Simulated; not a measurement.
# Relaxation around a Br vacancy in BaBr₂

A Br vacancy in BaBr₂, a crystal with space group Pnma: charge state +1, in a supercell of 71 atoms. The atoms were relaxed with PBEsol.

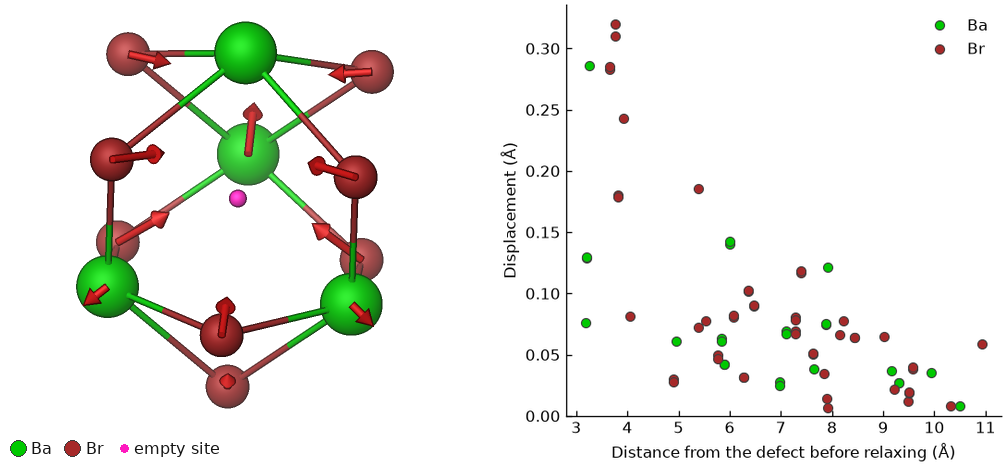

Left: the surroundings of the defect before relaxing, with arrows 5 times as long as the displacements. Right: how far each atom moves.

The nearest neighbours of the empty site are four Ba. Their distance from it grows from 3.21 to 3.35 Å on average. Four Br from farther out come as near as that, 3.38–3.47 Å away. The largest displacement is 0.32 Å; beyond 4.9 Å, half the shortest distance between a defect and its periodic image, no atom moves by more than 0.19 Å.

Run time: 3.9 min on 8 threads of Arm Neoverse N1, shared host (relaxation of atoms, PBEsol, Ba24Br47, 71 atoms, charge +1, k-mesh 1×1×1, cutoff 420 eV).
